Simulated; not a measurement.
# MnF₃: which moments are parallel?

MnF₃ (space group C2/c, No. 15). Collinear spins, r²SCAN+U. Red arrows stand for moments up, blue ones for moments down; the arrows' direction in space is only a way to draw them. Other atoms are drawn small. Thin lines mark a cell that repeats in the calculation.

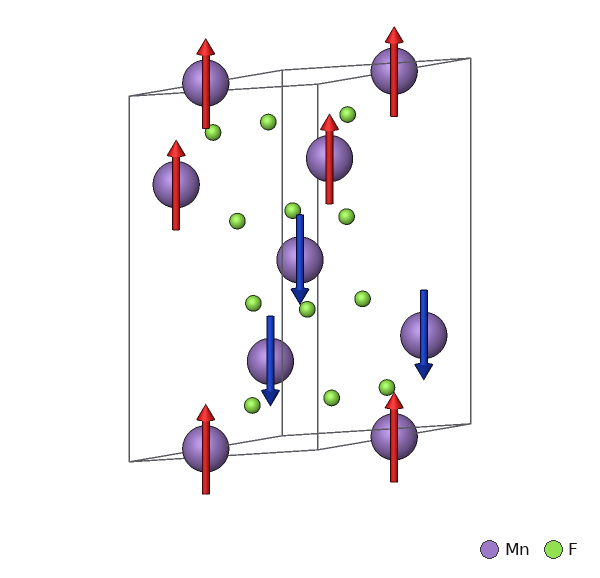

The Mn atoms carry 3.23 μB each, as the program attributes them to the atoms. Counted once each, as many moments point up as down, so the order is antiferromagnetic; the picture shows some atoms more than once. Seen from any one Mn atom, of the 2 Mn at 3.63 Å, 1 is parallel and 1 antiparallel; of the 4 Mn at 3.73 Å, 2 are parallel and 2 antiparallel; both Mn at 5.04 Å are parallel. Whether this order is the lowest in energy takes runs of other orders to tell.

Run time: 3.2 min on 4 threads of AMD EPYC 7B13 (Zen 3), shared host (SCF, r2SCAN+U, spin-polarised, MnF3, 16 atoms, k-mesh 8×8×4, cutoff 500 eV).
